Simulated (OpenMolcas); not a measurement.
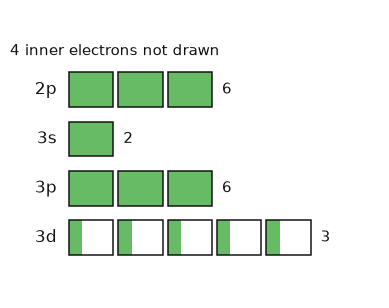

Fig. 1: The outer shells of the leading configuration of the lowest level: a box for each of the 2l + 1 orbitals, shaded by the share of the shell that is filled, with the electron count at the right.

# Multiconfigurational calculation, with input and output: Cr³⁺

- system: Cr³⁺, among 4 point charges of −1 e at 1.96 Å, tetrahedron (Td), whose field is part of the energies.
- method: state-averaged SS-CASPT2, IPEA shift 0.25, imaginary shift 0.1 hartree, closed shells 3s 3p correlated, active space 3 electrons in the shell 3d, basis ANO-RCC-VTZP, DKH2 scalar Hamiltonian, spin-orbit coupling by RASSI with atomic mean-field integrals (OpenMolcas)

**The input**
```
&GATEWAY
Coord
1

Cr 0.0 0.0 0.0
Basis=ANO-RCC-VTZP
Group=NoSym
NoMove
AngMom=0.0 0.0 0.0
AMFI
XField
4 Angstrom 0
1.131607 1.131607 1.131607 -1.000000
1.131607 -1.131607 -1.131607 -1.000000
-1.131607 1.131607 -1.131607 -1.000000
-1.131607 -1.131607 1.131607 -1.000000
&SEWARD
&RASSCF
FileOrb=start.orb
Symmetry=1
Spin=4
nActEl=3 0 0
Inactive=9
Ras2=5
CIRoot=10 10 1
SDav=10
CIMx=300
Iter=120 100
PrWF=0.3
OrbListing=Nothing
MaxOrb=0
>>> COPY $Project.JobIph JOB001
&RASSCF
FileOrb=start.orb
Symmetry=1
Spin=2
nActEl=3 0 0
Inactive=9
Ras2=5
CIRoot=40 40 1
SDav=40
CIMx=300
Iter=120 100
PrWF=0.3
OrbListing=Nothing
MaxOrb=0
>>> COPY $Project.JobIph JOB002
&RASSI
NrOfJobIphs=2 10 40
1 2 3 4 5 6 7 8 9 10
1 2 3 4 5 6 7 8 9 10 11 12 13 14 15 16 17 18 19 20 21 22 23 24 25 26 27
28 29 30 31 32 33 34 35 36 37 38 39 40
IphNames
JOB001
JOB002
EJob
SpinOrbit
DIPRint=1.0
SOCoupling=1000.0
Subsets=2
Property=9
'ANGMOM' 1 'ANGMOM' 2 'ANGMOM' 3 'MLTPL  1' 1 'MLTPL  1' 2 'MLTPL  1' 3
'AMFI' 1 'AMFI' 2 'AMFI' 3
SOProperty=3
'ANGMOM' 1 'ANGMOM' 2 'ANGMOM' 3
>>> COPY JOB001 $Project.JobIph
&CASPT2
Multistate=10 1 2 3 4 5 6 7 8 9 10
NoMult
Frozen=5
IPEA=0.25
Imaginary=0.1
MaxIter=60
WThr=0.0 0.3 0.05
PrWF=0.5
NoMix
>>> COPY JOB002 $Project.JobIph
&CASPT2
Multistate=40 1 2 3 4 5 6 7 8 9 10 11 12 13 14 15 16 17 18 19 20 21 22
23 24 25 26 27 28 29 30 31 32 33 34 35 36 37 38 39 40
NoMult
Frozen=5
IPEA=0.25
Imaginary=0.1
MaxIter=60
WThr=0.0 0.3 0.05
PrWF=0.5
NoMix
```

The file start.orb holds starting orbitals from an earlier step. A driver script formed the levels outside the program, from RASSI's spin-orbit matrix and the CASPT2 energies (for multi-state variants, the effective Hamiltonian), averaged over the components of each term or state. The log and the time are those of the CASPT2 step.

Hardware: 1 thread of Arm Neoverse N1, 24 GiB of memory available, shared host.

Run as:
```bash
OMP_NUM_THREADS=1 MOLCAS_MEM=1689 MOLCAS_PROJECT=a pymolcas a.inp > a.log  # once for each step of the input, in one work folder
```

**Output (extracts)**
```
--- CASPT2 ---
Orbital specifications:
      -----------------------

      Symmetry species                           1
                                                 a
      Frozen orbitals                            5
      Inactive orbitals                          4
      Active orbitals                            5
      Secondary orbitals                        45
      Deleted orbitals                           0
      Number of basis functions                 59
Type of calculation                        SS-CASPT2
      Fock operator                              state-specific
      IPEA shift                                 0.25
      Real shift                                 0.00
      Imaginary shift                            0.10
      The input orbitals will be transformed to quasi-canonical
Reference energy:       -1051.0189828682
      E2 (Non-variational):      -0.3357919132
      Shift correction:          -0.0000752638
      E2 (Variational):          -0.3358671770
      Total energy:           -1051.3548500451
      Residual norm:              0.0000001536
      Reference weight:           0.95681
      Contributions to the CASPT2 correlation energy
      Active & Virtual Only:         -0.0205768406
      One Inactive Excited:          -0.1535121485
      Two Inactive Excited:          -0.1617029241
Reference energy:       -1051.0189828682
      E2 (Non-variational):      -0.3346613360
      Shift correction:          -0.0000732189
      E2 (Variational):          -0.3347345549
      Total energy:           -1051.3537174231
      Residual norm:              0.0000008304
      Reference weight:           0.95723
      Contributions to the CASPT2 correlation energy
      Active & Virtual Only:         -0.0203001449
      One Inactive Excited:          -0.1530079236
      Two Inactive Excited:          -0.1613532675
::    CASPT2 Root  1     Total energy:  -1051.35485005
::    CASPT2 Root  2     Total energy:  -1051.35371742
::    CASPT2 Root  3     Total energy:  -1051.35363838
::    CASPT2 Root  4     Total energy:  -1051.35049128
::    CASPT2 Root  5     Total energy:  -1051.35005847
::    CASPT2 Root  6     Total energy:  -1051.34989810
::    CASPT2 Root  7     Total energy:  -1051.34486892
::    CASPT2 Root  8     Total energy:  -1051.28765824
::    CASPT2 Root  9     Total energy:  -1051.28764427
::    CASPT2 Root 10     Total energy:  -1051.28760827
--- CASPT2 ---
Orbital specifications:
      -----------------------

      Symmetry species                           1
                                                 a
      Frozen orbitals                            5
      Inactive orbitals                          4
      Active orbitals                            5
      Secondary orbitals                        45
      Deleted orbitals                           0
      Number of basis functions                 59
Type of calculation                        SS-CASPT2
      Fock operator                              state-specific
      IPEA shift                                 0.25
      Real shift                                 0.00
      Imaginary shift                            0.10
      The input orbitals will be transformed to quasi-canonical
Reference energy:       -1050.9365085316
      E2 (Non-variational):      -0.3501265710
      Shift correction:          -0.0000987875
      E2 (Variational):          -0.3502253585
      Total energy:           -1051.2867338902
      Residual norm:              0.0000002880
      Reference weight:           0.95268
      Contributions to the CASPT2 correlation energy
      Active & Virtual Only:         -0.0277256087
      One Inactive Excited:          -0.1579667407
      Two Inactive Excited:          -0.1644342216
Reference energy:       -1050.9365085316
      E2 (Non-variational):      -0.3501240941
      Shift correction:          -0.0000988078
      E2 (Variational):          -0.3502229019
      Total energy:           -1051.2867314336
      Residual norm:              0.0000002881
      Reference weight:           0.95268
      Contributions to the CASPT2 correlation energy
      Active & Virtual Only:         -0.0277189151
      One Inactive Excited:          -0.1579644211
      Two Inactive Excited:          -0.1644407578
::    CASPT2 Root  1     Total energy:  -1051.28673389
::    CASPT2 Root  2     Total energy:  -1051.28673143
::    CASPT2 Root  3     Total energy:  -1051.28667486
::    CASPT2 Root  4     Total energy:  -1051.28565513
::    CASPT2 Root  5     Total energy:  -1051.28567463
::    CASPT2 Root  6     Total energy:  -1051.28529377
::    CASPT2 Root  7     Total energy:  -1051.28530140
::    CASPT2 Root  8     Total energy:  -1051.28527542
::    CASPT2 Root  9     Total energy:  -1051.28468431
::    CASPT2 Root 10     Total energy:  -1051.26417853
::    CASPT2 Root 11     Total energy:  -1051.26394082
::    CASPT2 Root 12     Total energy:  -1051.26398702
::    CASPT2 Root 13     Total energy:  -1051.25838924
::    CASPT2 Root 14     Total energy:  -1051.25856881
::    CASPT2 Root 15     Total energy:  -1051.25843222
::    CASPT2 Root 16     Total energy:  -1051.25824784
::    CASPT2 Root 17     Total energy:  -1051.25794282
::    CASPT2 Root 18     Total energy:  -1051.25805132
::    CASPT2 Root 19     Total energy:  -1051.25806000
::    CASPT2 Root 20     Total energy:  -1051.25808901
::    CASPT2 Root 21     Total energy:  -1051.25540125
::    CASPT2 Root 22     Total energy:  -1051.25541746
::    CASPT2 Root 23     Total energy:  -1051.25541575
::    CASPT2 Root 24     Total energy:  -1051.25924077
::    CASPT2 Root 25     Total energy:  -1051.25906348
::    CASPT2 Root 26     Total energy:  -1051.25786042
::    CASPT2 Root 27     Total energy:  -1051.25786028
::    CASPT2 Root 28     Total energy:  -1051.25785110
::    CASPT2 Root 29     Total energy:  -1051.19558868
::    CASPT2 Root 30     Total energy:  -1051.19551267
```

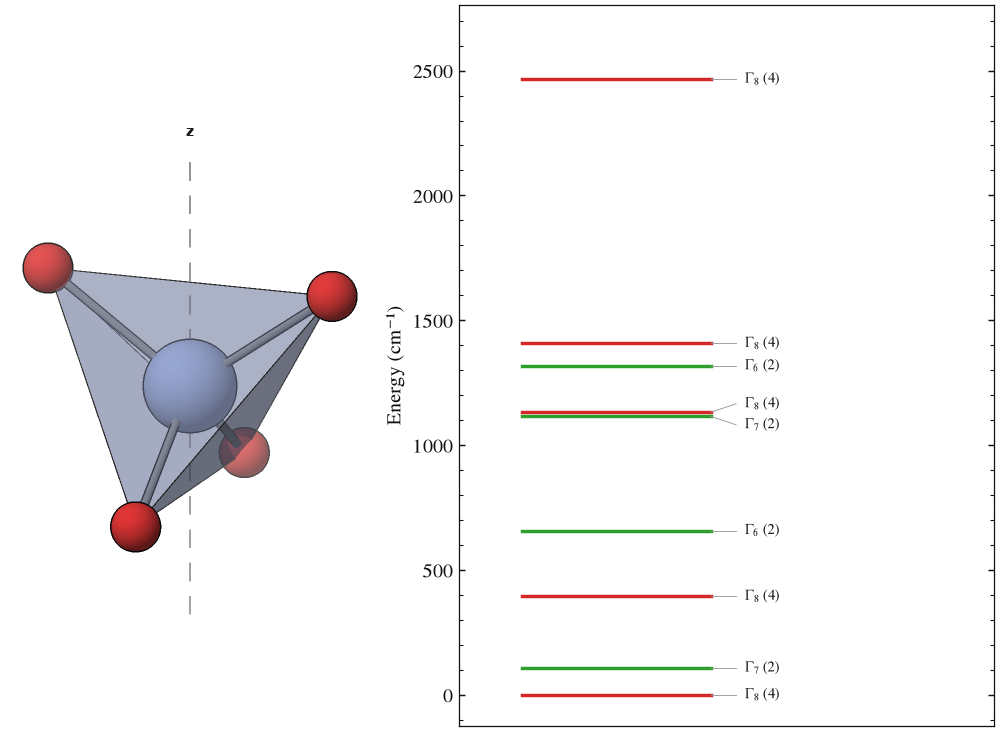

Fig. 2: Cr³⁺ (3d³) among 4 point charges of −1 e at 1.96 Å, arranged as: tetrahedron (Td), with its levels. Labels give the representation in O, Td, D4 or D3 as the site allows (double group for half-integer spin) where it could be assigned and, in brackets, the degeneracy; spin-free states, where drawn, share the zero of the spin-orbit levels. The ground level is Γ₈, 4-fold degenerate, 100 % from states of spin multiplicity 4. The next level lies at 107 cm⁻¹ (Γ₇).

**Results in brief**

- outcome: converged; degenerate states are split by up to 266 cm⁻¹
- energy of the lowest spin-free term: −1051.35407 hartree
- energy of the lowest spin-orbit level: −1051.35568 hartree
- CASPT2 correlation energy: −0.3351 hartree
- largest spread among components of a term: 265.9 cm⁻¹
- lowest reference weight: 0.947
- wall time: 20 s

**Remarks**

The components of ⁴T1, which symmetry makes degenerate, are split by 266 cm⁻¹ in CASPT2, and those of 4 more by over 50 cm⁻¹. This is an artefact; the levels of such states rest on averages and are uncertain by about as much. To bear in mind: point charges lack covalency, field too small at true ligand charges.
